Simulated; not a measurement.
# CH₆BGaSi: single points with varied inputs, part 2 of 2

Gaussian basis; the settings change from run to run. Earlier steps stand in the parts before.

## (7) LC-wPBE/aug-cc-pVTZ

Contents of in.yaml:

```yaml
crystal:
  periodic: [false, false, false]
  atoms:
    - {symbol: Ga, position_ang: [-1.174140, 0.796634, -0.607504]}
    - {symbol: C, position_ang: [0.181544, -0.715209, -0.580935]}
    - {symbol: B, position_ang: [0.401632, -1.562387, 0.590417]}
    - {symbol: Si, position_ang: [0.929429, 0.284795, 0.874515]}
    - {symbol: H, position_ang: [-0.952784, 1.793442, -1.789203]}
    - {symbol: H, position_ang: [-2.444222, 0.680190, 0.290027]}
    - {symbol: H, position_ang: [0.383836, -0.921460, -1.631054]}
    - {symbol: H, position_ang: [0.546979, -2.688177, 0.930626]}
    - {symbol: H, position_ang: [-0.117008, 1.367228, 1.139013]}
    - {symbol: H, position_ang: [2.244733, 0.964944, 0.784087]}
basis:
  gaussian: {orbitals: aug-cc-pVTZ}
hamiltonian: {xc: {name: LC-wPBE}}
output: {forces: true}
```

Run with:

```
$ dft run in.yaml --threads 4 --pin off --events-out ev --progress --plain --max-ram 10444MiB
```

The log of the run, cut to the lines that bear on the results:

```text
Functional definition: LC-wPBE
  name "LC-wPBE"
  cite "Vydrov & Scuseria, J. Chem. Phys. 125, 234109 (2006) doi:10.1063/1.2409292"
  cite "Heyd & Scuseria, J. Chem. Phys. 120, 7274 (2004) doi:10.1063/1.1668634"
  cite "Ernzerhof & Perdew, J. Chem. Phys. 109, 3313 (1998) doi:10.1063/1.476928"
  cite "Perdew, Burke & Ernzerhof, Phys. Rev. Lett. 77, 3865 (1996) doi:10.1103/PhysRevLett.77.3865"
  parent pbe
[...]
1587 factors; their error is unknown
828 factors; integrals over basis functions are off by at most 2.7e-5 eV
[...]
mean field -62055.87459020 eV, -2280.5113282073 hartree, gradient 6.7e-5 eV, S^2 0.000000; 0 other end points of the search recorded, 0 dependent functions left out
[...]
reference -62055.87459021 eV, -2280.5113282077 hartree; 31, 31 occupied and 308, 308 virtual orbitals, 1587 factors
Total energy: -62055.87459021 eV, -2280.5113282077 hartree
Atom 0 at    -1.174140     0.796634    -0.607504 Å, force     0.058687    -0.161074    -0.002936 eV/Å
Atom 1 at     0.181544    -0.715209    -0.580935 Å, force    -0.108822     0.245762    -0.012585 eV/Å
Atom 2 at     0.401632    -1.562387     0.590417 Å, force     0.018057     0.205339     0.040728 eV/Å
Atom 3 at     0.929429     0.284795     0.874515 Å, force    -0.109196    -0.147337    -0.207525 eV/Å
Atom 4 at    -0.952784     1.793442    -1.789203 Å, force    -0.043569    -0.143875     0.206228 eV/Å
Atom 5 at    -2.444222     0.680190     0.290027 Å, force     0.196882     0.032787    -0.153928 eV/Å
Atom 6 at     0.383836    -0.921460    -1.631054 Å, force    -0.004064    -0.006702     0.118495 eV/Å
Atom 7 at     0.546979    -2.688177     0.930626 Å, force    -0.004591     0.043331    -0.039819 eV/Å
Atom 8 at    -0.117008     1.367228     1.139013 Å, force     0.049560    -0.021013     0.020432 eV/Å
Atom 9 at     2.244733     0.964944     0.784087 Å, force    -0.052944    -0.047218     0.030910 eV/Å
Dipole moment:     0.108026     0.079897    -0.062990 e Å
```

Run time: 6.5 s. Hardware: 4 threads of Intel Xeon at 2.60GHz, shared host; peak memory 1.2 GiB.

Largest force 0.277 eV/Å, dipole 0.71 D.

## (8) wB97/cc-pVTZ-DK

Options: atoms shaken by 0.08 Å.

Contents of in.yaml:

```yaml
crystal:
  periodic: [false, false, false]
  atoms:
    - {symbol: Ga, position_ang: [-1.326346, 0.770870, -0.591271]}
    - {symbol: C, position_ang: [0.178409, -0.680881, -0.421859]}
    - {symbol: B, position_ang: [0.312199, -1.524982, 0.657826]}
    - {symbol: Si, position_ang: [0.857587, 0.337046, 0.851986]}
    - {symbol: H, position_ang: [-0.980651, 1.815570, -1.820634]}
    - {symbol: H, position_ang: [-2.436000, 0.728934, 0.380787]}
    - {symbol: H, position_ang: [0.455195, -0.897532, -1.669353]}
    - {symbol: H, position_ang: [0.485011, -2.677016, 0.942460]}
    - {symbol: H, position_ang: [-0.144675, 1.337729, 1.187017]}
    - {symbol: H, position_ang: [2.307589, 0.973303, 0.761463]}
basis:
  gaussian: {orbitals: cc-pVTZ-DK}
hamiltonian: {xc: {name: wB97}}
output: {forces: true}
```

Launched as before.

The log of the run, cut to the lines that bear on the results:

```text
Functional definition: wB97
  name "wB97"
  cite "Chai & Head-Gordon, J. Chem. Phys. 128, 084106 (2008) doi:10.1063/1.2834918"
  cite "Becke, J. Chem. Phys. 107, 8554 (1997) doi:10.1063/1.475007"
[...]
  # The coefficients of nought are those of the uniform gas.
[...]
      + integral(e_c_pw_opposite_spin*poly(b97_u_opposite, 1, cos1, cos2, cos3, cos4))
1377 factors; their error is unknown
461 factors; integrals over basis functions are off by at most 2.4e-5 eV
[...]
mean field -62603.65560797 eV, -2300.6419093111 hartree, gradient 6.3e-5 eV, S^2 0.000000; 0 other end points of the search recorded, 0 dependent functions left out
[...]
reference -62603.65559477 eV, -2300.6419088261 hartree; 31, 31 occupied and 190, 190 virtual orbitals, 1377 factors
Total energy: -62603.65559477 eV, -2300.6419088261 hartree
Relativity: scalar
Atom 0 at    -1.326346     0.770870    -0.591271 Å, force     2.074387     0.459399    -1.291602 eV/Å
Atom 1 at     0.178409    -0.680881    -0.421859 Å, force    -1.090666     0.657523    -9.304135 eV/Å
Atom 2 at     0.312199    -1.524982     0.657826 Å, force     0.813071    -2.239746     3.120226 eV/Å
Atom 3 at     0.857587     0.337046     0.851986 Å, force     2.755202     0.819659     1.777185 eV/Å
Atom 4 at    -0.980651     1.815570    -1.820634 Å, force    -0.425800    -0.999120     1.020345 eV/Å
Atom 5 at    -2.436000     0.728934     0.380787 Å, force    -0.878323    -0.097768     0.465752 eV/Å
Atom 6 at     0.455195    -0.897532    -1.669353 Å, force    -1.056545     0.637925     3.746400 eV/Å
Atom 7 at     0.485011    -2.677016     0.942460 Å, force    -0.155368     0.344810     0.035527 eV/Å
Atom 8 at    -0.144675     1.337729     1.187017 Å, force    -0.569018     0.961523     0.305957 eV/Å
Atom 9 at     2.307589     0.973303     0.761463 Å, force    -1.466941    -0.544205     0.124344 eV/Å
Dipole moment:    -0.151940     0.108308    -0.185205 e Å
```

Wall time 6 s (4 threads of Intel Xeon at 2.60GHz, shared host); peak memory 0.51 GiB.

Largest force 9.391 eV/Å, dipole 1.26 D.

## (9) r2SCAN/cc-pVTZ

This run has charge +1, multiplicity 2, density fitting with def2-universal-jkfit, high accuracy.

Contents of in.yaml:

```yaml
crystal:
  periodic: [false, false, false]
  atoms:
    - {symbol: Ga, position_ang: [-1.174140, 0.796634, -0.607504]}
    - {symbol: C, position_ang: [0.181544, -0.715209, -0.580935]}
    - {symbol: B, position_ang: [0.401632, -1.562387, 0.590417]}
    - {symbol: Si, position_ang: [0.929429, 0.284795, 0.874515]}
    - {symbol: H, position_ang: [-0.952784, 1.793442, -1.789203]}
    - {symbol: H, position_ang: [-2.444222, 0.680190, 0.290027]}
    - {symbol: H, position_ang: [0.383836, -0.921460, -1.631054]}
    - {symbol: H, position_ang: [0.546979, -2.688177, 0.930626]}
    - {symbol: H, position_ang: [-0.117008, 1.367228, 1.139013]}
    - {symbol: H, position_ang: [2.244733, 0.964944, 0.784087]}
basis:
  gaussian: {orbitals: cc-pVTZ, fitting: {mean_field: def2-universal-jkfit}}
total_charge: 1
magnetization: {spin_polarized: true, initial_magnetization: 1}
hamiltonian: {xc: {name: r2SCAN}}
accuracy: high
```

The command is unchanged.

The log of the run, cut to the lines that bear on the results:

```text
Functional definition: r2SCAN
  name "r2SCAN"
  cite "Furness, Kaplan, Ning, Perdew & Sun, J. Phys. Chem. Lett. 11, 8208 (2020) doi:10.1021/acs.jpclett.0c02405"
  cite "Furness, Kaplan, Ning, Perdew & Sun, J. Phys. Chem. Lett. 11, 9248 (2020) doi:10.1021/acs.jpclett.0c03077"
  parent r2scan
[...]
652 factors; integrals over basis functions are off by at most 1.1e0 eV
[...]
mean field -62055.59874015 eV, -2280.5011909050 hartree, gradient 6.7e-8 eV, S^2 0.761326; 4 other end points of the search recorded, 0 dependent functions left out
reference -62055.59874487 eV, -2280.5011910784 hartree; 31, 30 occupied and 190, 191 virtual orbitals, 652 factors
Total energy: -62055.59874487 eV, -2280.5011910784 hartree
```

It took 15 s on 4 threads of Intel Xeon at 2.60GHz, shared host; peak memory 0.7 GiB.

⟨S²⟩ 0.761.

## (10) HSE06/ANO-RCC-VTZP

This run has D3(BJ) with three-body dispersion.

in.yaml: that of step 9 with these lines changed.

```diff
@@ -14,6 +14,4 @@
 basis:
-  gaussian: {orbitals: cc-pVTZ, fitting: {mean_field: def2-universal-jkfit}}
-total_charge: 1
-magnetization: {spin_polarized: true, initial_magnetization: 1}
-hamiltonian: {xc: {name: r2SCAN}}
-accuracy: high
+  gaussian: {orbitals: ANO-RCC-VTZP}
+hamiltonian: {xc: {name: HSE06}, dispersion: d3bjatm}
+output: {forces: true}
```

Launched as before.

The log of the run, cut to the lines that bear on the results:

```text
Functional definition: HSE06
  name "HSE06"
  cite "Heyd, Scuseria & Ernzerhof, J. Chem. Phys. 118, 8207 (2003) doi:10.1063/1.1564060"
  cite "Krukau, Vydrov, Izmaylov & Scuseria, J. Chem. Phys. 125, 224106 (2006) doi:10.1063/1.2404663"
  cite "Heyd & Scuseria, J. Chem. Phys. 120, 7274 (2004) doi:10.1063/1.1668634"
  cite "Ernzerhof & Perdew, J. Chem. Phys. 109, 3313 (1998) doi:10.1063/1.476928"
  cite "Perdew, Burke & Ernzerhof, Phys. Rev. Lett. 77, 3865 (1996) doi:10.1103/PhysRevLett.77.3865"
  parent pbe
[...]
  # The whole range is PBE's own exchange, as in plane waves. The composition of these papers is wPBEh.
[...]
1730 factors; their error is unknown
137 factors; integrals over basis functions are off by at most 7.9e-7 eV
[...]
Relativity: scalar
Atom 0 at    -1.174140     0.796634    -0.607504 Å, force    -0.112467     0.060274    -0.064451 eV/Å
Atom 1 at     0.181544    -0.715209    -0.580935 Å, force    -0.074853    -0.002046    -0.064325 eV/Å
Atom 2 at     0.401632    -1.562387     0.590417 Å, force    -0.018562    -0.039688    -0.026103 eV/Å
Atom 3 at     0.929429     0.284795     0.874515 Å, force     0.032477     0.067417     0.079700 eV/Å
Atom 4 at    -0.952784     1.793442    -1.789203 Å, force    -0.019851    -0.136926     0.164029 eV/Å
Atom 5 at    -2.444222     0.680190     0.290027 Å, force     0.188832     0.010137    -0.113641 eV/Å
Atom 6 at     0.383836    -0.921460    -1.631054 Å, force    -0.008387     0.012397     0.028525 eV/Å
Atom 7 at     0.546979    -2.688177     0.930626 Å, force     0.004001     0.026331    -0.002080 eV/Å
Atom 8 at    -0.117008     1.367228     1.139013 Å, force     0.003234     0.001415     0.004306 eV/Å
Atom 9 at     2.244733     0.964944     0.784087 Å, force     0.005577     0.000690    -0.005961 eV/Å
Dipole moment:     0.092677     0.060051    -0.074015 e Å
```

Wall time 9 s (4 threads of Intel Xeon at 2.60GHz, shared host); peak memory 0.98 GiB.

Largest force 0.221 eV/Å, dipole 0.64 D.

## (11) All runs side by side

```tsv
level	charge	multiplicity	geometry	functions	energy (eV)	time
PBE0/def2-SVP	0	1	relaxed	108	-62041.591	1.8 s
rPW86-PBE/def2-SVPD	0	1	shaken	150	-62082.676	2.9 s
PBE-QIDH/aug-cc-pVDZ	0	1	shaken	163	-62035.559	8.5 s
PBE0-DH/ANO-RCC-VTZP	-1	2	relaxed	221	-62585.012	39 s
PBE-QIDH/aug-cc-pVDZ	0	1	relaxed	163	-62037.524	4.9 s
LC-wPBE/aug-cc-pVTZ	0	1	relaxed	339	-62055.875	6.5 s
wB97/cc-pVTZ-DK	0	1	shaken	221	-62603.656	6 s
r2SCAN/cc-pVTZ	1	2	relaxed	221	-62055.599	15 s
HSE06/ANO-RCC-VTZP	0	1	relaxed	221	-62587.964	9 s
```

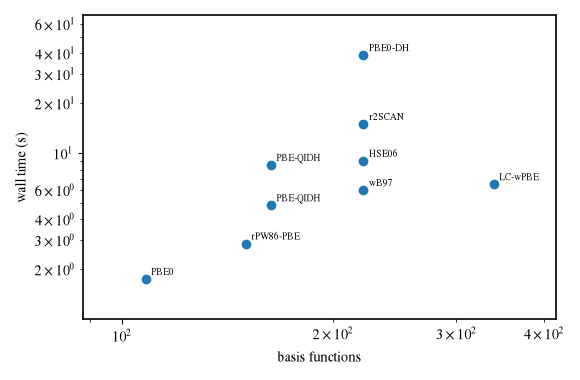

Wall time against the number of basis functions (shared host).

## (12) Results

What follows sums up all 2 parts.

| quantity | value |
| --- | --- |
| runs | 9 |
| quickest | PBE0/def2-SVP, 1.8 s |
| slowest | PBE0-DH/ANO-RCC-VTZP, 39 s |
| spread of total energies, same state and geometry | 550.4 eV |
| dipole, same state and geometry | 0.64 to 0.71 D |

**Reading.** Run time spans a factor of 22, from PBE0/def2-SVP to PBE0-DH/ANO-RCC-VTZP. The jobs differ in tasks and options as well as level. Total energies at one charge and spin differ by 550 eV between levels, so only differences within one level mean anything. Some of these runs are scalar-relativistic and others not, which shifts the totals of all-electron atoms past neon by several eV an atom and more; core potentials, where a basis has them, take the core out of the total altogether. At the PBE0-D4/def2-TZVP geometry and in the same state, the sound runs without point charges leave forces up to 0.53 eV/Å (PBE-QIDH/aug-cc-pVDZ), against 16.6 eV/Å where the atoms were moved. At that geometry and state the dipole changes by 12 % between the lowest and highest value.
